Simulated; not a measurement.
# Relaxation around Cl on the O site in KTaO₃

Cl on the O site in KTaO₃, a crystal with space group Pm3̄m: charge state +1, in a supercell of 60 atoms. The atoms were relaxed with LDA.

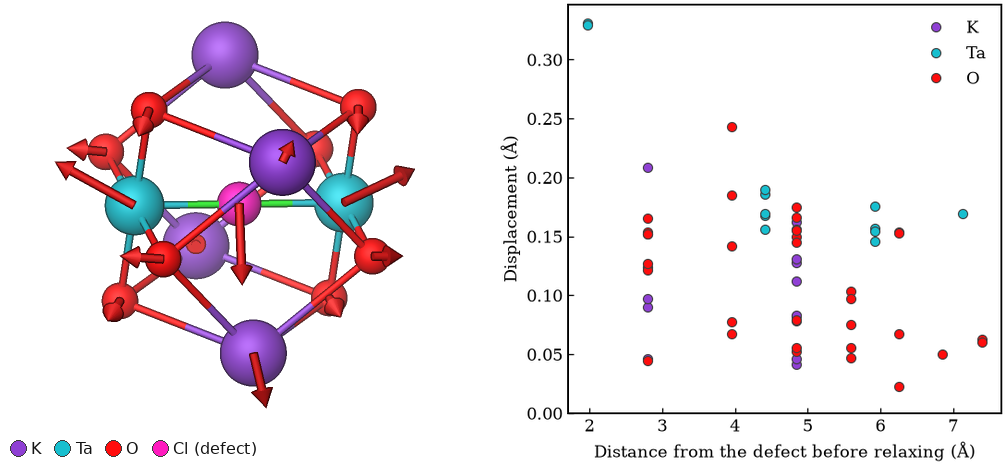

Left: the surroundings of the defect before relaxing, with arrows 5 times as long as the displacements. Right: how far each other atom moves.

The nearest neighbours of the Cl atom are two Ta. Their distance from it grows from 1.98 to 2.31 Å on average. Cl itself leaves the site's centre by 0.31 Å. The largest displacement of another atom is 0.33 Å; beyond 4.0 Å, half the shortest distance between a defect and its periodic image, no atom moves by more than 0.25 Å.

Measured cost: 89 s on 4 threads of Arm Neoverse V2, shared host (relaxation of atoms, LDA, K12Ta12ClO35, 60 atoms, charge +1, k-mesh 1×1×1, cutoff 420 eV).
